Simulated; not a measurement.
# AgI (F-43m) at temperature and pressure, part 3 of 3

Aim: how pressure changes the thermal expansion of AgI.

DFT RPBE, scalar-relativistic, plane waves, PAW.

So far. Step 2 (Probe on a coarse mesh): The start is under 4.1 GPa at this level and looks like an insulator or semiconductor on this mesh. Step 5 (Tight relaxation): The residual pressure is 0.0090 GPa, small enough for phonons.

The database entry behind the starting cell differs from later determinations by our own check (about 0.3 % short), so it need not match the best structure at ambient conditions.

## Step 9: Phonons of the refused cell

The study refused this cell, so its phonons are run alone to see which modes are imaginary.

Input file input.yaml:

```yaml
crystal:
  lattice:
    - [0.0, 3.2141627193, 3.2141627193]
    - [3.2141627193, 0.0, 3.2141627193]
    - [3.2141627193, 3.2141627193, 0.0]
  atoms:
    - { symbol: Ag, position: [0.0, 0.0, 0.0] }
    - { symbol: I, position: [0.25, 0.25, 0.25] }
kpoints:
  mp_grid: { grid: [8, 8, 8] }
hamiltonian:
  xc: rpbe
scf:
  occupations: { method: fixed }
output:
  eigenvalues: true
phonons:
  method: dfpt
  dielectric: true
  rigid_motions: translations
  qmesh: [4, 4, 4]
  temperatures: { t_max: 1000, t_step: 50 }
  qpath:
    path:
      - [[0.0, 0.0, 0.0], [-0.5, -0.5, 0.0], [-0.375, -0.375, 0.25]]
      - [[-0.375, 0.0, 0.375], [0.0, 0.0, 0.0], [0.0, 0.0, 0.5], [-0.5, -0.25, 0.25], [-0.5, -0.5, 0.0]]
    npoints: 10
```

On the command line:

```bash
$ dft run input.yaml --threads 4 --pin off --max-ram 8192MiB --backend cpu --events-out ev --progress --plain --runs-dir out
```

Numbers of over 12 decimals in the logs are rounded to 6 here.

What it wrote:

```text
[...]
Crystal: 2 atoms, lattice volume = 66.410 Å³
Basis set: ecut = 420 eV, 1291 PW (Γ), exchange–correlation on 64×64×64 points (8 copies of the dense FFT grid, shifted against one another)
Bands: 22, of which v1, the nominal top of the filled ones, is band 18 counted from 1 (17 counted from 0)
Symmetry: 24 space group operations
k-points: 95 of 512 (irreducible under 4 space group operations, time reversal used)
[...]
SCF iter   1: F=—  HF=-15121.104253 eV  |F-HF|=—  |Δ(HF+E_count)|=         —  Δρ=3.14e-3  dr2=7.05e-3  ethr=1.77e-3  ⟨swp⟩=5.1  Hψ=8533  notcnv=0  defer=184
[...]
SCF iter   8: F=-15121.103150 eV  HF=-15121.103150 eV  |F-HF|=6.55e-11  |Δ(HF+E_count)|=   2.27e-9  Δρ=1.99e-7  dr2=1.98e-11  ethr=1.00e-12  ⟨swp⟩=10.4  Hψ=13089  notcnv=0
SCF 1 converged in 8 iterations: F = -15121.103150 eV  dr2 = 1.98e-11
[...]
DFPT response loops at Γ: preconditioner auto → none (the input reference at scf.mixing.eps_inf says where Resta's filter doesn't serve); β = 0.50; Broyden in place of MSR1
── the response to a field inside a basis, on 8×8×8 k-points: an SCF that follows is theirs, and a resumed run solves both again ──
Bands: 19, of which v1, the nominal top of the filled ones, is band 18 counted from 1 (17 counted from 0)
k-points: 60 of 512 (irreducible under 6 space group operations, time reversal used)
[...]
Eigensolver: Dense (60 Hₖ)
SCF iter   1: F=—  HF=-15121.098719 eV  |F-HF|=—  |Δ(HF+E_count)|=         —  Δρ=2.41e-4  dr2=5.53e-6  ethr=1.00e-1
[...]
SCF iter   4: F=-15121.098732 eV  HF=-15121.098732 eV  |F-HF|=1.53e-8  |Δ(HF+E_count)|=   2.18e-7  Δρ=8.77e-6  dr2=1.95e-8  ethr=2.15e-9
SCF 1 converged in 4 iterations: F = -15121.098732 eV  dr2 = 1.95e-8
[...]
WARN: field response: ε∞ stands inside a basis, on 8×8×8 points; the force constants stand on the 8×8×8 k-mesh, whose period is 13.97 times the interband length at k = (0.0000, 0.0000, 0.0000), direct gap 1.534 eV, under 14: take them and everything formed from them as unconverged, and compare with a denser kpoints.mp_grid
NSCF: frozen V_eff on 29 k-points
[...]
SCF converged after 8 iterations
Free energy (F): -15121.103150 eV
[...]
Internal energy: -15121.103150 eV  (E = F + TS)
E sigma→0 (E₀):  -15121.103150 eV
Fermi energy:    7.393401 eV
[...]
--- Band table (eV; the first three rows and the last of 95) ---
  k-point 0: bands = [... 14 lower, 4.2049, 7.3934, 7.3934, 7.3934, 8.9279, 13.1856, 13.1856, 13.1856]
  k-point 1: bands = [... 14 lower, 4.2011, 6.7043, 7.2773, 7.2773, 9.5310, 13.0123, 13.3646, 13.3646]
  k-point 2: bands = [... 14 lower, 4.2019, 5.6409, 7.0076, 7.0076, 10.1551, 13.2719, 13.6599, 13.6599]
  k-point 94: bands = [... 14 lower, 4.4423, 4.5485, 5.1560, 5.6962, 12.2861, 12.7608, 13.9328, 14.6370]
--- Phonons (Γ-DFPT): 2 representative perturbations + reference, on 95 of 512 k-points (Σ response iterations 6) ---
  k mesh reduced under 4 symmetry operations, with k and −k counted as one. Each operation leaves every solved perturbation unchanged. A smaller set is not considered because the run solves the response to a homogeneous field
  ASR residual: 1.442e-4 → 0.000e0 eV/Å²; symmetrization residual: 3.028e-5 eV/Å²
  ASR residual per site (eV/Å²): 1.44e-4 1.35e-4
  Γ frequencies (cm⁻¹): 0.00 0.00 0.00 116.62 116.62 116.62
  ε∞ (high-frequency dielectric tensor):
        5.199162     0.000000    -0.000000
        0.000000     5.199162     0.000000
       -0.000000     0.000000     5.199162
  ε⁰ (static dielectric tensor: ions relaxed, cell fixed):
        6.498074     0.000000     0.000000
        0.000000     6.498074    -0.000000
        0.000000    -0.000000     6.498074
  ε⁰ − ε∞ (ionic part):
        1.298911    -0.000000     0.000000
       -0.000000     1.298911    -0.000000
        0.000000    -0.000000     1.298911
  softest optical mode at Γ: 116.62 cm⁻¹; the repairs (sum rule, projections) moved no ω² at Γ by more than (0.91 cm⁻¹)²
  Born effective charges Z* (e; rows j = field, columns β = displacement):
    site 0:
         1.17903   -0.00000    0.00000
        -0.00000    1.17903    0.00000
         0.00000    0.00000    1.17903
    site 1:
        -1.17903    0.00000   -0.00000
         0.00000   -1.17903   -0.00000
        -0.00000   -0.00000   -1.17903
  Z* charge neutrality: 7.579e-4 e pre-enforcement
  solved inside a basis spanned on kpoints, on 8×8×8 k-points, its susceptibility summed on 12×12×12: ε∞ is read to err by 1.4e-2, Z* by 2.0e-2 e (field_mesh: kpoints solves on kpoints); Z* is corrected for what the basis lacks
  optical modes at Γ without the LO–TO term, one row a degenerate level:
      ω (cm⁻¹)  modes    IR ((D/Å)²/amu)
        116.62      3             1.6501
  optical modes at Γ + LO–TO along q̂ = [1.0000, 0.0000, 0.0000]:
      ω (cm⁻¹)  modes    IR ((D/Å)²/amu)
        116.62      2             1.1001
        130.37      1             0.5500
  optical modes at Γ + LO–TO along q̂ = [0.0000, 1.0000, 0.0000]:
      ω (cm⁻¹)  modes    IR ((D/Å)²/amu)
        116.62      2             1.1001
        130.37      1             0.5500
  optical modes at Γ + LO–TO along q̂ = [0.0000, 0.0000, 1.0000]:
      ω (cm⁻¹)  modes    IR ((D/Å)²/amu)
        116.62      2             1.1001
        130.37      1             0.5500
--- Phonons (arbitrary-q DFPT): 8 irreducible q on the 4×4×4 mesh ---
  q = [0.0000, 0.0000, 0.0000] (star 1, of the zone-centre solve; hermiticity 2.08e-5, symmetrization 4.36e-13): -0.00 -0.00 0.00 116.62 116.62 116.62
  q = [0.0000, 0.0000, 0.2500] (star 8, 2 solved perturbations on 288 of 512 k-point pairs; hermiticity 4.33e-6, symmetrization 3.50e-12): 5.95 5.95 57.42 121.49 121.49 132.27
[...]
q = [0.0000, 0.2500, 0.2500] (star 6, 4 solved perturbations in 528 linear systems a pass and spin channel, the states on 164 of 512 k-point pairs; hermiticity 7.94e-6, symmetrization 7.51e-13): 8.77 8.77 65.58 126.71 126.71 127.76
[...]
sum rule: each row above includes the acoustic sum rule's correction from the zone centre's row sums; it moved no ω² by more than (0.60 cm⁻¹)²
  mesh force constants: q→R imaginary residual 2.22e-18; ASR residual 1.442e-4 → 0.000e0 eV/Å²; symmetrization residual 3.109e-15 eV/Å²
  interpolated dispersion: 63 rows × 6 modes
  density of states and harmonic sums: on the 20×20×20 q-mesh, interpolated from the force constants of a 4×4×4 supercell (with the dipole–dipole term)
  largest difference from the sums on the solved wave vectors: F 1.13e-1 eV, S 1.37e-4 and C_V 2.43e-5 eV/K
  zero-point energy: 0.030076 eV/cell   skipped modes (ω ≤ 0): 109, of them read as no rigid motion or as one in doubt: 106 (3.583e-1 modes/cell left out, lowest -14.28 cm⁻¹)   left out of the sums: 5.98e-2 of the cell's modes: C_V's classical limit lies that fraction below 3 k_B per atom; for a crystal, a wire or a layer, F and S can be off by more, and a phonons.interpolated_qmesh denser along its periods is the remedy for the sampling
```

It took 2.1 min on 4 threads of Intel Xeon Platinum 8375C at 2.90GHz (Ice Lake), shared host; peak memory 1.9 GiB.

Numbers from this step:

```yaml
gamma_frequencies: 0, 0, 0, 116.6, 116.6, 116.6 cm⁻¹ (negative: imaginary)
lowest_frequency_on_the_path: -14.28 cm⁻¹
point_group: -43m
highest_frequency: 140.1 cm⁻¹
```

ε∞:

```
5.20 0.00 0.00
0.00 5.20 0.00
0.00 0.00 5.20
```

Born charge (rows field, columns displacement) (e), principal values of the symmetric part by kind of site:

| atom | atoms with these values | low | middle | high | mean |
| --- | --- | --- | --- | --- | --- |
| Ag1 | 1 | 1.18 | 1.18 | 1.18 | 1.18 |
| I2 | 1 | -1.18 | -1.18 | -1.18 | -1.18 |

In full for I2:

```
-1.18  0.00  0.00
 0.00 -1.18  0.00
 0.00  0.00 -1.18
```

ε₀ (ions relaxed, fixed cell):

```
6.50 0.00 0.00
0.00 6.50 0.00
0.00 0.00 6.50
```

LO-TO term included. Phonon branches along the path, in cm⁻¹:

```csv
point,branch 1,branch 2,branch 3,branch 4,branch 5,branch 6
Γ,0,0,0,117,117,130
X,-14,-14,99,119,136,136
U,-11,17,95,118,133,140
jump to K,-11,17,95,118,133,140
Γ,0,0,0,117,117,130
L,-7,-7,78,126,126,135
W,15,17,97,114,136,139
X,-14,-14,99,119,136,136
```

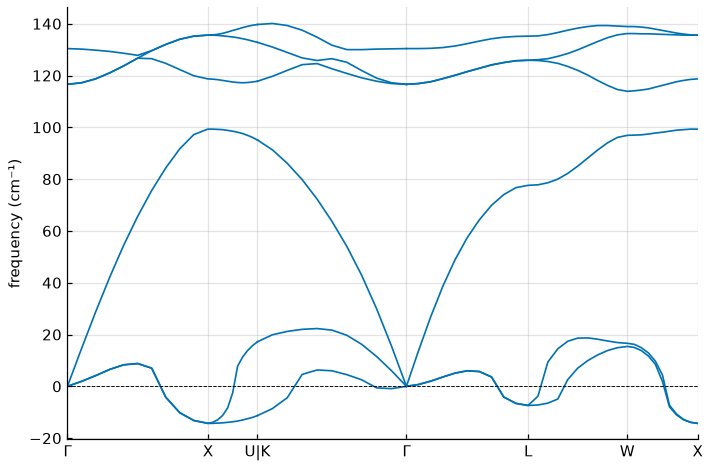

Phonon branches along the path.

The phonon density of states has structure finer than the step of the table below, so its rows give means over 10 cm⁻¹, whole bins alone (the curve runs from -15 to 141 cm⁻¹). Peaks (cm⁻¹: height): 7.0: 0.100, 19.0: 0.140, 79.0: 0.0343, 123.0: 0.174, 135.0: 0.154.

Tetrahedra on 20 20 20, mean over bins of 2 cm⁻¹. The phonon density of states by wavenumber; means over each step:

```
wavenumber (cm⁻¹)  phonon density of states (1/cm⁻¹/cell)
              -10                                  0.0203
                0                                  0.0364
               10                                  0.0799
               20                                  0.0638
               30                                 0.00101
               40                                 0.00211
               50                                 0.00407
               60                                 0.00773
               70                                  0.0154
               80                                  0.0309
               90                                  0.0297
              100                                 0.00863
              110                                 0.00124
              120                                   0.102
              130                                   0.129
```

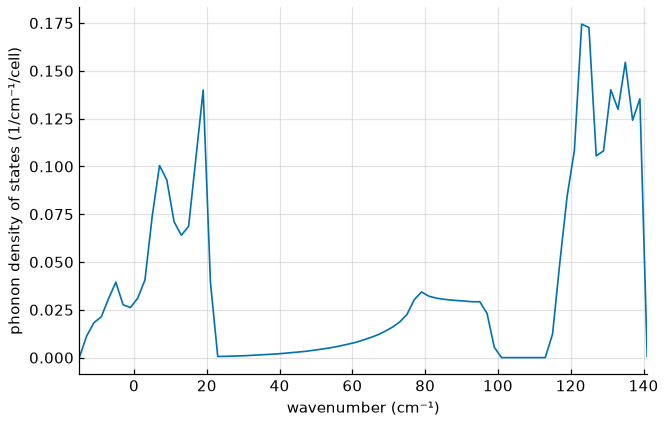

Phonon density of states, plotted against wavenumber.

No LO-TO term. Modes at Γ, with each element's share of the kinetic energy:

| mode | frequency (cm⁻¹) | symmetry | Ag % | I % |
| --- | --- | --- | --- | --- |
| 1 | 0.0 | T2 | 46 | 54 |
| 2 | 0.0 | T2 | 46 | 54 |
| 3 | 0.0 | T2 | 46 | 54 |
| 4 | 116.6 | T2 | 54 | 46 |
| 5 | 116.6 | T2 | 54 | 46 |
| 6 | 116.6 | T2 | 54 | 46 |

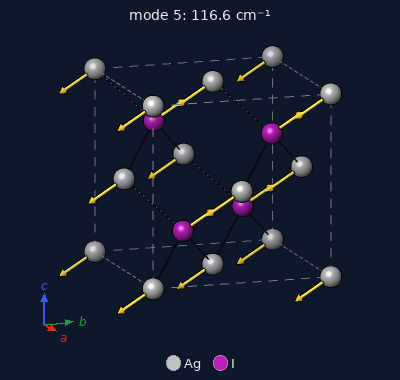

Displacement patterns of mode 5 at Γ; arrows are exaggerated. Bonds to atoms that aren't drawn are left out. Some periodic images of atoms are drawn too.

Lowest modes at the softest wavevector of the mesh; phase exp(i q.(R + tau)). Modes at q = (0.000, 0.500, 0.500), with each element's share of the kinetic energy (negative means imaginary):

```csv
mode,frequency (cm⁻¹),Ag %,I %
1,-14.3,60,40
2,-14.3,60,40
3,99.3,100,0
4,118.7,0,100
5,135.6,40,60
6,135.6,40,60
```

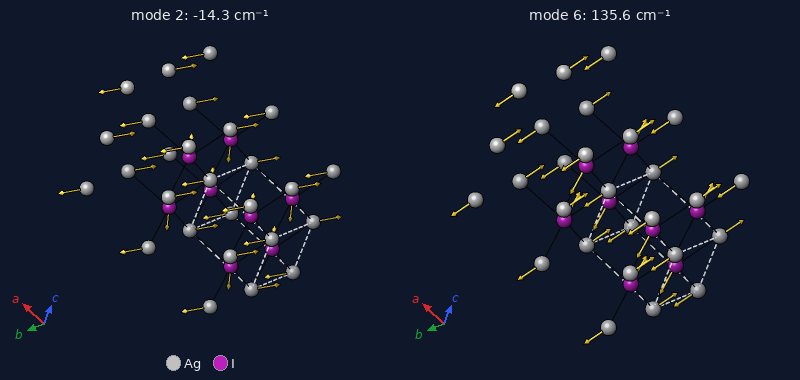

Displacement patterns of modes 2 and 6 at q = (0.000, 0.500, 0.500); arrows are exaggerated. Bonds to atoms that aren't drawn are left out. 2×2×2 cells are drawn. The axes are those of the cell as run, not the conventional ones. Some periodic images of atoms are drawn too.

The modes has structure finer than the step of the table below, so its rows give means over 10 cm⁻¹, whole bins alone (the curve runs from -24.1 to 154 cm⁻¹). Peaks (cm⁻¹: height): Ag -6.2: 0.0197, 8.4: 0.0513, 18.5: 0.0605, 93.7: 0.0241, 124.0: 0.0658; I 8.4: 0.0418, 124.0: 0.0909, 135.2: 0.0858.

Phonopy on the run's constants, 15x15x15 mesh, Gaussian sigma 2.0 cm⁻¹. Table of modes by wavenumber; means over each step; values in 1/cm⁻¹/cell:

```csv
wavenumber (cm⁻¹),Ag,I
-10,0.0131,0.00959
0,0.0181,0.0150
10,0.0453,0.0359
20,0.0376,0.0252
30,7.2e-4,6.9e-4
40,0.00106,0.00104
50,0.00220,0.00194
60,0.00444,0.00334
70,0.00978,0.00584
80,0.0208,0.00947
90,0.0230,0.00617
100,0.00863,7.1e-4
110,4.3e-4,0.00290
120,0.0348,0.0630
130,0.0550,0.0757
140,0.0249,0.0431
```

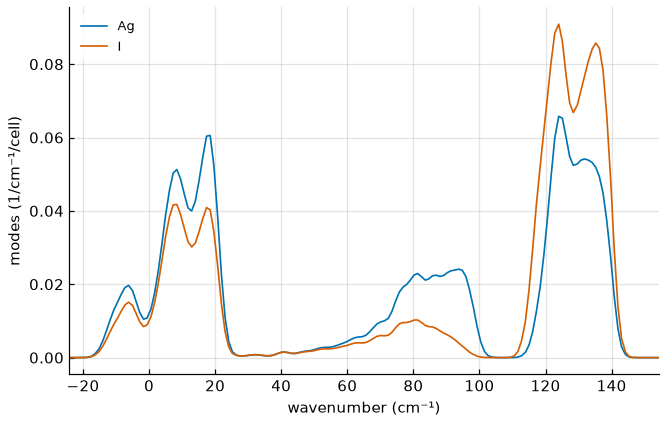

Modes, plotted against wavenumber.

The reflectivity, E along x has structure finer than the step of the table below, so its rows give means over 20 cm⁻¹, whole bins alone (the curve runs from 5 to 237 cm⁻¹). Peaks (cm⁻¹: height): 120.0: 0.767.

Lorentz oscillators from the run's modes, damping 2 % of each frequency (typed, at least 3 cm⁻¹). Reflectivity, E along x against wavenumber; means over each step:

```
wavenumber (cm⁻¹)  reflectivity, E along x
               20                    0.192
               40                    0.195
               60                    0.203
               80                    0.221
              100                    0.281
              120                    0.592
              140                   0.0542
              160                   0.0997
              180                    0.120
              200                    0.130
              220                    0.136
```

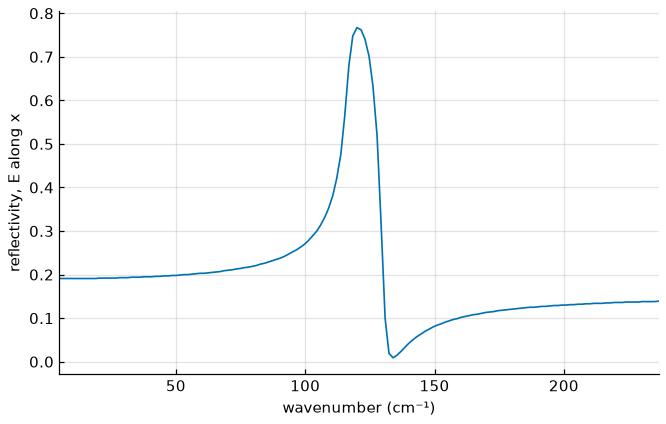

Reflectivity, E along x, plotted against wavenumber.

The lowest solved frequency is -14.3 cm⁻¹, so the cell is unstable here and gives no valid free energy.

## Step 10: Summary of results

```yaml
lowest_frequency_at_the_solved_wavevectors_cell_at_5_gpa: -14.3 cm⁻¹
```

In words: With imaginary harmonic modes at the relaxed cell the quasi-harmonic free energy is undefined, so no expansion is obtained for this phase at this level. The softest solved mode is 14i cm⁻¹ at q = (0, -0.5, -0.5), and 1 of 8 solved wavevectors carry a mode beyond 8i cm⁻¹. This is the cell at 5 GPa, not the one at ambient pressure. The log warns that the k-mesh is coarse for the response calculation and asks for a check on a denser one. The interpolation has no quadrupole term, so branches near the zone centre are less sure, since this crystal has sites that are not centres of inversion. The PAW files were made for PBE and are used here under another functional, for which the program regenerates the frozen cores.

[Logs are printed without paths, hosts, clocks, repeated set-up lines and the standing remarks that a program may print on its own settings, such as how far it seeks lower states.]

[Hosts, paths, dates, database ids (printed as entryN), source tags and the programs' standing remarks are cut or masked in the printed files.]

[A step with changed settings may run another functional than the one named; its input shows which.]
